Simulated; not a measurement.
# BiPdN: one candidate of a structure search, part 2 of 3

The task: take a trial cell of BiPdN to zero force and stress.

DFT PBE, scalar-relativistic, plane waves, PAW.

## 4. Final relaxation

Contents of input.yaml:

```yaml
crystal:
  lattice:
    - [4.00706426, 0.0, 0.0]
    - [-2.00353213, 3.47021945, 0.0]
    - [0.0, 0.0, 4.37409442]
  atoms:
    - { symbol: Bi, position: [0.66666667, 0.33333333, 0.5] }
    - { symbol: Pd, position: [0.0, 0.0, 0.0] }
    - { symbol: "N", position: [0.33333333, 0.66666667, 0.5] }
basis:
  ecutwfc: 420
kpoints:
  mp_grid: { grid: [12, 12, 10] }
hamiltonian:
  xc: pbe
scf:
  occupations: { method: gaussian, width: 0.1 }
output:
  forces: true
  stress: true
  eigenvalues: true
relax:
  adjacent_minimum: "off"
  f_tol: 0.01
  max_steps: 80
  cell: { stress_tol: 0.05 }
```

Started as:

```
$ dft run input.yaml --threads 1 --pin off --max-ram 2048MiB --backend cpu --events-out ev --progress --plain --runs-dir out
```

Log:

```text
Warning: RAYON_NUM_THREADS=1 ignored (pool sized by the plan → 1); use --threads N
Engine: dft, aarch64-unknown-linux-gnu
Pseudopotentials: kind: paw
Pseudopotential: Bi, paw, valence charge 15, recommended cutoff 420 eV (normal), Bi.paw
Pseudopotential: Pd, paw, valence charge 18, recommended cutoff 420 eV (normal), Pd.paw
Pseudopotential: N, paw, valence charge 5, recommended cutoff 420 eV (normal), N.paw
Functional definition: PBE
  parameter kappa = 0.804
  parameter beta = 0.06672455060314922
  exchange = pbe_x(kappa = kappa, mu = beta*pi^2/3)
  correlation = pbe_c(beta = beta)
Crystal: 3 atoms, lattice volume = 60.823 Å³
Basis set: ecut = 420 eV, 1179 PW (Γ), exchange–correlation on 54×54×60 points (8 copies of the dense FFT grid, shifted against one another)
Bands: 23, of which v1, the nominal top of the filled ones, is band 19 counted from 1 (18 counted from 0)
Symmetry: 12 space group operations
Space group: P-6m2 (ITA 187), of the structure as read, at distance tolerance 3.9e-5 Å
k-points: 114 of 1440 (time reversal used)
Non-local potential: Bi, projectors of the file, l = 0: 2, l = 1: 2, l = 2: 2, l = 3: 2
Non-local potential: Pd, projectors of the file, l = 0: 2, l = 1: 2, l = 2: 2, l = 3: 1
Non-local potential: N, projectors of the file, l = 0: 2, l = 1: 2, l = 2: 1
PAW form: soft (Blöchl's): semilocal exchange-correlation on the pseudo side does not see the compensation charge
PAW one-centre angular grid: Bi, 590 points (default); XC on 64 Gauss nodes
PAW one-centre angular grid: Pd, 590 points (default); XC on 64 Gauss nodes
PAW one-centre angular grid: N, 110 points (default); XC on 64 Gauss nodes
Initial density: superposition of atomic densities (neutral atoms: chi_scale 0, normalization atom), corrected by the library's trained network
Initial wavefunctions: pseudopotential atomic-orbital guess
Functional: x = pbe(κ = 0.804, μ = 0.2195149727645171), c = pbe(β = 0.06672455060314922)
SCF iter   1: F=—  HF=-19750.188378 eV  |F-HF|=—  |Δ(HF+E_count)|=         —  Δρ=1.15e-2  dr2=4.27e-2  ethr=1.77e-3  ⟨swp⟩=5.7  Hψ=10468  notcnv=0
preconditioner: auto → Kerker (q_TF=auto, 2.523 Å⁻¹)  [metal: Δε(μ)=0.040 eV  Ē_g=13.330 eV  σ=0.100 eV  W_gap=0.22  n_scr=20 (ndim 8)  ℏωp=26.1 eV  f_vac=0.001  D(μ)=1.68/eV (n_scr^D=8)]
SCF iter   2: F=—  HF=-19750.179934 eV  |F-HF|=—  |Δ(HF+E_count)|=   8.44e-3  Δρ=5.44e-3  dr2=1.31e-2  ethr=1.12e-4  ⟨swp⟩=1.1  Hψ=3543  notcnv=0
SCF iter   3: F=—  HF=-19750.176276 eV  |F-HF|=—  |Δ(HF+E_count)|=   3.66e-3  Δρ=9.86e-4  dr2=1.36e-3  ethr=3.44e-5  ⟨swp⟩=2.7  Hψ=4617  notcnv=0
SCF iter   4: F=—  HF=-19750.175971 eV  |F-HF|=—  |Δ(HF+E_count)|=   3.05e-4  Δρ=3.94e-4  dr2=2.42e-4  ethr=3.58e-6  ⟨swp⟩=2.5  Hψ=3736  notcnv=0
SCF iter   5: F=—  HF=-19750.175943 eV  |F-HF|=—  |Δ(HF+E_count)|=   2.78e-5  Δρ=1.26e-4  dr2=1.37e-5  ethr=6.37e-7  ⟨swp⟩=2.5  Hψ=3629  notcnv=0
SCF iter   6: F=—  HF=-19750.175953 eV  |F-HF|=—  |Δ(HF+E_count)|=   9.90e-6  Δρ=4.16e-5  dr2=1.27e-6  ethr=3.60e-8  ⟨swp⟩=2.0  Hψ=3540  notcnv=0
SCF iter   7: F=—  HF=-19750.175954 eV  |F-HF|=—  |Δ(HF+E_count)|=   1.20e-6  Δρ=1.27e-5  dr2=1.59e-7  ethr=3.33e-9  ⟨swp⟩=2.0  Hψ=3551  notcnv=0
SCF iter   8: F=-19750.175954 eV  HF=-19750.175954 eV  |F-HF|=1.89e-9  |Δ(HF+E_count)|=   3.11e-8  Δρ=3.34e-6  dr2=7.22e-9  ethr=2.63e-10  ⟨swp⟩=5.0  Hψ=9409  notcnv=0
SCF 1 converged in 8 iterations: F = -19750.175954 eV  dr2 = 7.22e-9
relax step   1: F+E_penalty+E_count = -19750.17595390 eV  Δ(F+E_penalty+E_count) = +0.000e0 eV  max|allowed force component| = 3.855e-19 eV/Å  Δτ_max = 0.0000 Å  P = -3.873 GPa  Ω = 60.823 Å³  (8 SCF iters, dr2 threshold 1.00e-7 eV, accepted)
Crystal: 3 atoms, lattice volume = 57.028 Å³
Basis set: ecut = 420 eV, 1117 PW (Γ), exchange–correlation on 54×54×60 points (8 copies of the dense FFT grid, shifted against one another)
Initial density: handed on by an earlier stage of this run
Initial wavefunctions: those handed on with the density
iter 1 solved again at ethr=3.20e-4 eV; its pass at ethr=3.10e-3 eV (dr2=1.22e-1 eV) is discarded
SCF iter   1: F=—  HF=-19750.300143 eV  |F-HF|=—  |Δ(HF+E_count)|=         —  Δρ=1.07e-2  dr2=1.21e-1  ethr=3.20e-4  ⟨swp⟩=1.0  Hψ=13599  notcnv=0
preconditioner: auto → Kerker (q_TF=auto, 2.550 Å⁻¹)  [metal: Δε(μ)=0.020 eV  Ē_g=13.513 eV  σ=0.100 eV  W_gap=0.11  n_scr=20 (ndim 8)  ℏωp=26.9 eV  f_vac=0.001  D(μ)=1.62/eV (n_scr^D=8)]
SCF iter   2: F=—  HF=-19750.289559 eV  |F-HF|=—  |Δ(HF+E_count)|=   1.06e-2  Δρ=4.57e-3  dr2=2.68e-2  ethr=3.20e-4  ⟨swp⟩=1.0  Hψ=2622  notcnv=0
SCF iter   3: F=—  HF=-19750.286399 eV  |F-HF|=—  |Δ(HF+E_count)|=   3.16e-3  Δρ=9.51e-4  dr2=1.33e-3  ethr=7.05e-5  ⟨swp⟩=1.0  Hψ=2624  notcnv=0
SCF iter   4: F=—  HF=-19750.286250 eV  |F-HF|=—  |Δ(HF+E_count)|=   1.49e-4  Δρ=2.90e-4  dr2=5.23e-5  ethr=3.51e-6  ⟨swp⟩=2.1  Hψ=3107  notcnv=0
SCF iter   5: F=—  HF=-19750.286266 eV  |F-HF|=—  |Δ(HF+E_count)|=   1.53e-5  Δρ=6.96e-5  dr2=5.23e-6  ethr=1.38e-7  ⟨swp⟩=2.1  Hψ=3714  notcnv=0
SCF iter   6: F=—  HF=-19750.286265 eV  |F-HF|=—  |Δ(HF+E_count)|=   1.98e-7  Δρ=2.01e-5  dr2=5.53e-7  ethr=1.38e-8  ⟨swp⟩=2.8  Hψ=4302  notcnv=0
SCF iter   7: F=-19750.286265 eV  HF=-19750.286265 eV  |F-HF|=1.82e-8  |Δ(HF+E_count)|=   3.99e-8  Δρ=7.08e-6  dr2=5.48e-8  ethr=7.89e-10  ⟨swp⟩=6.0  Hψ=11439  notcnv=0
SCF 2 converged in 7 iterations: F = -19750.286265 eV  dr2 = 5.48e-8
relax step   2: F+E_penalty+E_count = -19750.28626542 eV  Δ(F+E_penalty+E_count) = -1.103e-1 eV  max|allowed force component| = 6.925e-16 eV/Å  Δτ_max = 0.0000 Å  P = -0.551 GPa  Ω = 57.028 Å³  energy of the carried Pulay correction = +4.421e-3 eV  (7 SCF iters, dr2 threshold 3.00e-7 eV, accepted)
Crystal: 3 atoms, lattice volume = 54.777 Å³
Basis set: ecut = 420 eV, 1081 PW (Γ), exchange–correlation on 54×54×60 points (8 copies of the dense FFT grid, shifted against one another)
iter 1 solved again at ethr=1.24e-4 eV; its pass at ethr=3.10e-3 eV (dr2=4.71e-2 eV) is discarded
SCF iter   1: F=—  HF=-19750.351525 eV  |F-HF|=—  |Δ(HF+E_count)|=         —  Δρ=7.08e-3  dr2=4.66e-2  ethr=1.24e-4  ⟨swp⟩=1.6  Hψ=13723  notcnv=0
preconditioner: auto → Kerker (q_TF=auto, 2.567 Å⁻¹)  [metal: Δε(μ)=0.017 eV  Ē_g=13.653 eV  σ=0.100 eV  W_gap=0.10  n_scr=20 (ndim 8)  ℏωp=27.5 eV  f_vac=0.000  D(μ)=1.40/eV (n_scr^D=8)]
SCF iter   2: F=—  HF=-19750.346249 eV  |F-HF|=—  |Δ(HF+E_count)|=   5.28e-3  Δρ=2.94e-3  dr2=9.70e-3  ethr=1.23e-4  ⟨swp⟩=1.0  Hψ=2622  notcnv=0
SCF iter   3: F=—  HF=-19750.344846 eV  |F-HF|=—  |Δ(HF+E_count)|=   1.40e-3  Δρ=8.43e-4  dr2=8.06e-4  ethr=2.55e-5  ⟨swp⟩=1.1  Hψ=2637  notcnv=0
SCF iter   4: F=—  HF=-19750.344747 eV  |F-HF|=—  |Δ(HF+E_count)|=   9.87e-5  Δρ=2.23e-4  dr2=4.04e-5  ethr=2.12e-6  ⟨swp⟩=2.1  Hψ=3484  notcnv=0
SCF iter   5: F=—  HF=-19750.344756 eV  |F-HF|=—  |Δ(HF+E_count)|=   8.62e-6  Δρ=6.25e-5  dr2=3.56e-6  ethr=1.06e-7  ⟨swp⟩=2.2  Hψ=3876  notcnv=0
SCF iter   6: F=—  HF=-19750.344756 eV  |F-HF|=—  |Δ(HF+E_count)|=   2.42e-7  Δρ=1.85e-5  dr2=3.62e-7  ethr=9.36e-9  ⟨swp⟩=2.1  Hψ=3816  notcnv=0
SCF iter   7: F=-19750.344756 eV  HF=-19750.344756 eV  |F-HF|=2.92e-9  |Δ(HF+E_count)|=   2.05e-8  Δρ=5.59e-6  dr2=2.81e-8  ethr=7.89e-10  ⟨swp⟩=5.2  Hψ=10065  notcnv=0
SCF 3 converged in 7 iterations: F = -19750.344756 eV  dr2 = 2.81e-8
relax step   3: F+E_penalty+E_count = -19750.34475566 eV  Δ(F+E_penalty+E_count) = -5.849e-2 eV  max|allowed force component| = 1.042e-15 eV/Å  Δτ_max = 0.0000 Å  P = +1.038 GPa  Ω = 54.777 Å³  energy of the carried Pulay correction = +7.133e-3 eV  (7 SCF iters, dr2 threshold 3.00e-7 eV, accepted)
[... 11 lines left out ...]
relax step   4: F+E_penalty+E_count = -19750.36356270 eV  Δ(F+E_penalty+E_count) = -1.881e-2 eV  max|allowed force component| = 5.991e-16 eV/Å  Δτ_max = 0.0000 Å  P = +0.640 GPa  Ω = 53.943 Å³  energy of the carried Pulay correction = +8.116e-3 eV  (6 SCF iters, dr2 threshold 3.00e-7 eV, accepted)
[... 12 lines left out ...]
relax step   5: F+E_penalty+E_count = -19750.36328474 eV  Δ(F+E_penalty+E_count) = +2.780e-4 eV  max|allowed force component| = 9.298e-16 eV/Å  Δτ_max = 0.0000 Å  P = -0.358 GPa  Ω = 54.609 Å³  energy of the carried Pulay correction = +7.270e-3 eV  (6 SCF iters, dr2 threshold 3.00e-7 eV, accepted)
[... 12 lines left out ...]
relax step   6: F+E_penalty+E_count = -19750.36382348 eV  Δ(F+E_penalty+E_count) = -5.387e-4 eV  max|allowed force component| = 7.440e-16 eV/Å  Δτ_max = 0.0000 Å  P = -0.005 GPa  Ω = 54.379 Å³  energy of the carried Pulay correction = +7.562e-3 eV  (6 SCF iters, dr2 threshold 3.00e-7 eV, accepted)
[... 11 lines left out ...]
relax step   7: F+E_penalty+E_count = -19750.36073180 eV  Δ(F+E_penalty+E_count) = +3.092e-3 eV  max|allowed force component| = 7.448e-16 eV/Å  Δτ_max = 0.0000 Å  P = -0.076 GPa  Ω = 54.379 Å³  stress off target by 1.57e-1 GPa  SCF on the basis re-selected at this cell (its energy is not comparable with the rows above)  (6 SCF iters)
[... 12 lines left out ...]
relax step   8: F+E_penalty+E_count = -19750.36091754 eV  Δ(F+E_penalty+E_count) = -1.857e-4 eV  max|allowed force component| = 4.896e-16 eV/Å  Δτ_max = 0.0000 Å  P = +0.004 GPa  Ω = 54.281 Å³  energy of the carried Pulay correction = +1.255e-4 eV  (6 SCF iters, dr2 threshold 6.15e-8 eV, accepted)
iter 1 solved again at ethr=3.91e-8 eV; its pass at ethr=3.10e-3 eV (dr2=1.49e-5 eV) is discarded
SCF iter   1: F=—  HF=-19750.360802 eV  |F-HF|=—  |Δ(HF+E_count)|=         —  Δρ=9.54e-6  dr2=7.10e-9  ethr=3.91e-8  ⟨swp⟩=4.3  Hψ=18997  notcnv=0
preconditioner: auto → Kerker (q_TF=auto, 2.571 Å⁻¹)  [metal: Δε(μ)=0.004 eV  Ē_g=13.654 eV  σ=0.100 eV  W_gap=0.02  n_scr=20 (ndim 8)  ℏωp=27.6 eV  f_vac=0.000  D(μ)=1.35/eV (n_scr^D=8)]
SCF iter   2: F=—  HF=-19750.360810 eV  |F-HF|=—  |Δ(HF+E_count)|=   7.74e-6  Δρ=4.75e-6  dr2=1.91e-9  ethr=1.87e-11  ⟨swp⟩=3.0  Hψ=5785  notcnv=0
SCF iter   3: F=—  HF=-19750.360810 eV  |F-HF|=—  |Δ(HF+E_count)|=   8.94e-9  Δρ=8.10e-7  dr2=2.02e-10  ethr=5.03e-12  ⟨swp⟩=2.0  Hψ=3768  notcnv=0
SCF iter   4: F=—  HF=-19750.360810 eV  |F-HF|=—  |Δ(HF+E_count)|=  1.71e-10  Δρ=2.56e-7  dr2=5.67e-11  ethr=1.00e-12  ⟨swp⟩=1.4  Hψ=2663  notcnv=0
iter 5 did not close the SCF: its close was put off for the readings that it lacked (scf_convergence_deferred on its scf_iter line)
SCF iter   5: F=-19750.360810 eV  HF=-19750.360810 eV  |F-HF|=3.64e-12  |Δ(HF+E_count)|=  1.09e-11  Δρ=8.46e-8  dr2=5.09e-12  ethr=1.00e-12  ⟨swp⟩=1.0  Hψ=2622  notcnv=0
iter 6 did not close the SCF: its close was put off for the readings that it lacked (scf_convergence_deferred on its scf_iter line)
SCF iter   6: F=-19750.360810 eV  HF=-19750.360810 eV  |F-HF|=3.64e-12  |Δ(HF+E_count)|=  3.64e-12  Δρ=1.99e-8  dr2=1.67e-13  ethr=1.00e-12  ⟨swp⟩=1.0  Hψ=2622  notcnv=0
iter 7 did not close the SCF: its close was put off for the readings that it lacked (scf_convergence_deferred on its scf_iter line)
SCF iter   7: F=-19750.360810 eV  HF=-19750.360810 eV  |F-HF|=3.64e-12  |Δ(HF+E_count)|=    0.00e0  Δρ=6.76e-9  dr2=2.96e-14  ethr=1.00e-12  ⟨swp⟩=1.0  Hψ=2622  notcnv=0
iter 8 did not close the SCF: its close was put off for the readings that it lacked (scf_convergence_deferred on its scf_iter line)
SCF iter   8: F=-19750.360810 eV  HF=-19750.360810 eV  |F-HF|=7.28e-12  |Δ(HF+E_count)|=  3.64e-12  Δρ=2.47e-9  dr2=4.69e-15  ethr=1.00e-12  ⟨swp⟩=1.0  Hψ=2622  notcnv=0
SCF iter   9: F=-19750.360810 eV  HF=-19750.360810 eV  |F-HF|=0.00e0  |Δ(HF+E_count)|=    0.00e0  Δρ=9.75e-10  dr2=3.30e-16  ethr=1.00e-12  ⟨swp⟩=2.9  Hψ=8066  notcnv=0
SCF 9 converged in 9 iterations: F = -19750.360810 eV  dr2 = 3.30e-16
relax step   9: F+E_penalty+E_count = -19750.36080996 eV  Δ(F+E_penalty+E_count) = +1.076e-4 eV  max|allowed force component| = 4.911e-16 eV/Å  Δτ_max = 0.0000 Å  P = +0.002 GPa  Ω = 54.281 Å³  stress off target by 2.09e-3 GPa  SCF on the basis re-selected at this cell (its energy is not comparable with the rows above)  (9 SCF iters)
basis re-selected at this cell: Δ(F+E_penalty+E_count) = +1.076e-4 eV, ΔP = -0.002 GPa vs the last step (what re-selecting the basis moved, of the pressure what is left beyond the Pulay correction that the steps carried, after the strain that the cell walked since its last selection, with what the two solves' SCF thresholds leave and, on support functions, any second-order correction that the steps lacked; it is no measure of the basis error at this ecutwfc). This SCF's stress stands 2.09e-3 GPa from its target on what of the cell is left free (relax.cell.stress_tol is 5.00e-2 GPa) and its largest allowed force component is 4.91e-16 eV/Å (relax.f_tol is 1.00e-2 eV/Å): within both
SCF converged after 9 iterations
Free energy (F): -19750.360810 eV
Harris-Foulkes:  -19750.360810 eV  (|F-HF|=0.00e0)
Internal energy: -19750.354076 eV  (E = F + TS)
E sigma→0 (E₀):  -19750.357443 eV
Entropy (-TS):   -0.006734 eV (-2.245 meV/atom)
Fermi energy:    12.996272 eV
--- Per-component energies (eV) ---
  E_band       = -286.635974
  E_kinetic    = 942.435187
  E_local      = -3827.154098  (includes V_loc(G=0)·N_el)
  E_nonlocal   = 830.335861
  E_hartree    = 1417.505945
  E_xc         = -377.327597
  E_vxc        = -428.515431  (∫ρ·V_xc dr)
  E_paw        = -14543.216440  (= ΣΔE_a)
  E_vpaw       = -638.749225  (= ΣTr[D̂ρ^β])
  E_aug_tail   = -0.000159  (compensation charges beyond the density's cutoff)
  E_ewald      = -4192.932774
  E_smearing   = -0.006734  (= −TS)
  E_closure    = 0.000000  (closes the sum)
  Σ components = -19750.360810   (vs F -19750.360810, Δ=0.00e0)
--- Forces (eV/Å), atoms counted from 1 ---
  atom   1  Bi    -0.00000000    -0.00000000     0.00000000
  atom   2  Pd     0.00000000     0.00000000     0.00000000
  atom   3  N      0.00000000     0.00000000     0.00000000
  max |Σ_I F_I| component: 3.03e-16 eV/Å
--- Stress (GPa, compression-positive) ---
        0.002088      -0.000000       0.000000
       -0.000000       0.002088       0.000000
        0.000000       0.000000       0.000974
  P = ⅓ Tr σ = 0.0017 GPa (0.017 kbar)
--- Band table (eV; the first three rows and the last of 114) ---
  k-point 0: bands = ["-70.5900", "-36.4286", "-36.4286", "-36.2946", "-10.0141", "-9.8901", "-9.8901", "-9.8865", "-9.8865", "-2.3922", "4.8499", "9.1055", "9.1055", "10.3387", "10.4436", "11.0837", "11.0837", "11.6671", "11.6671", "15.0325", "15.4260", "15.4260", "16.2916"]
  k-point 1: bands = ["-70.5900", "-36.4286", "-36.4286", "-36.2951", "-10.0080", "-9.8920", "-9.8920", "-9.8864", "-9.8864", "-2.3557", "4.8901", "9.1653", "9.1653", "9.8071", "10.6843", "10.9837", "10.9837", "11.6514", "11.6514", "14.8448", "15.5861", "15.5861", "16.6497"]
  k-point 2: bands = ["-70.5900", "-36.4285", "-36.4285", "-36.2962", "-9.9922", "-9.8966", "-9.8966", "-9.8866", "-9.8866", "-2.2574", "5.0102", "8.9319", "9.3375", "9.3375", "10.7743", "10.7743", "10.9128", "11.5454", "11.5454", "14.4142", "16.0342", "16.0342", "17.4208"]
  k-point 113: bands = ["-70.5898", "-36.4300", "-36.4300", "-36.2989", "-9.9197", "-9.9190", "-9.9005", "-9.8968", "-9.8463", "-0.5167", "2.0939", "7.6301", "9.0958", "9.7507", "10.5552", "11.4456", "11.5870", "11.8682", "12.5266", "13.1409", "14.2517", "16.7672", "17.7052"]
--- Relaxed structure (7 steps of the walk, 7 accepted, 2 SCFs on fresh bases) ---
  F+E_penalty+E_count = -19750.36080996 eV   max|allowed force component| = 4.911e-16 eV/Å   (the final SCF, on the basis selected at the relaxed cell)
  cell:  # Å, volume = 54.2815 Å³
    - [4.064714692780081, -2.616465803468775e-34, 0.0]
    - [-2.0323573463900404, 3.5201461830834098, 0.0]
    - [0.0, 0.0, 3.7936830763571106]
  atoms:
    - { symbol: Bi, position: [0.6666666666666665, 0.33333333333333337, 0.5] }
    - { symbol: Pd, position: [-3.806261687853841e-35, -7.2765085550401805e-34, 0.0] }
    - { symbol: N, position: [0.33333333333333337, 0.6666666666666667, 0.5] }
```

It took 2.3 min on 1 thread of Arm Neoverse V1, shared host; peak memory 0.46 GiB.

The steps of the relaxation:

| step | energy from step 1 (eV/cell) | largest force component (eV/Å) | pressure (GPa) | volume (Å³) |
| --- | --- | --- | --- | --- |
| 1 | 0.0000 | 0.0000 | -3.87 | 60.82 |
| 2 | -0.1103 | 0.0000 | -0.55 | 57.03 |
| 3 | -0.1688 | 0.0000 | 1.04 | 54.78 |
| 4 | -0.1876 | 0.0000 | 0.64 | 53.94 |
| 5 | -0.1873 | 0.0000 | -0.36 | 54.61 |
| 6 | -0.1879 | 0.0000 | -0.01 | 54.38 |
| 7 | -0.1848 | 0.0000 | -0.08 | 54.38 |
| 8 | -0.1850 | 0.0000 | 0.00 | 54.28 |
| 9 | -0.1849 | 0.0000 | 0.00 | 54.28 |

Step 1 is the start. Steps 7, 9 each repeat the geometry before them on a plane-wave basis chosen anew, so the energy can jump there without any move.

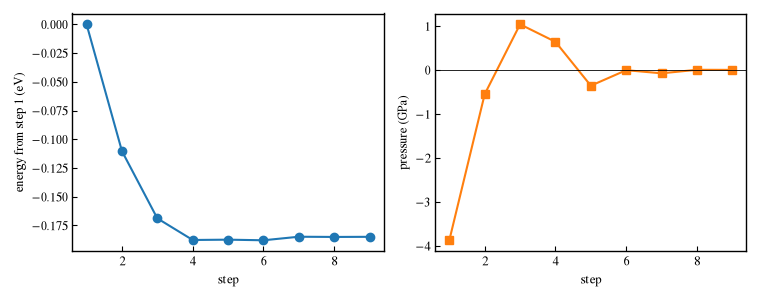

Energy and pressure along the relaxation.

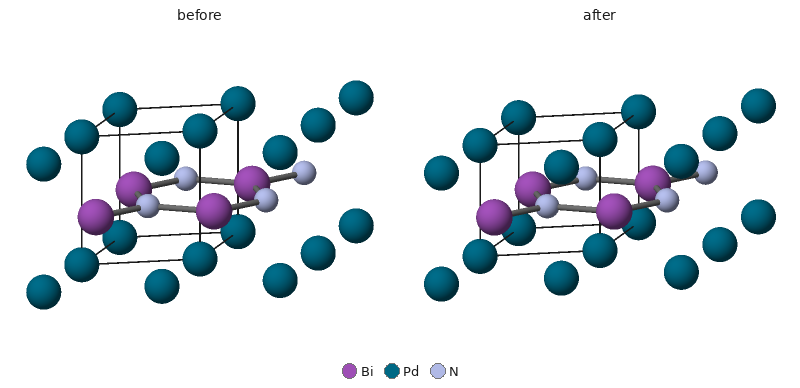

The structure before (left) and after (right) the relaxation, drawn at the same scale.

|  | before | after | change |
| --- | --- | --- | --- |
| a (Å) | 4.007 | 4.065 | +1.4 % |
| b (Å) | 4.007 | 4.065 | +1.4 % |
| c (Å) | 4.374 | 3.794 | -13.3 % |
| volume (Å³/atom) | 20.27 | 18.09 | -10.8 % |
| shortest distance (Å) | 2.313 | 2.347 | +1.4 % |
| space group (0.01 Å) | P-6m2 | P-6m2 | same |

Forces and stress were held to the start's 12 operations: a distortion of lower symmetry was not tested.

[end of part 2 of 3]
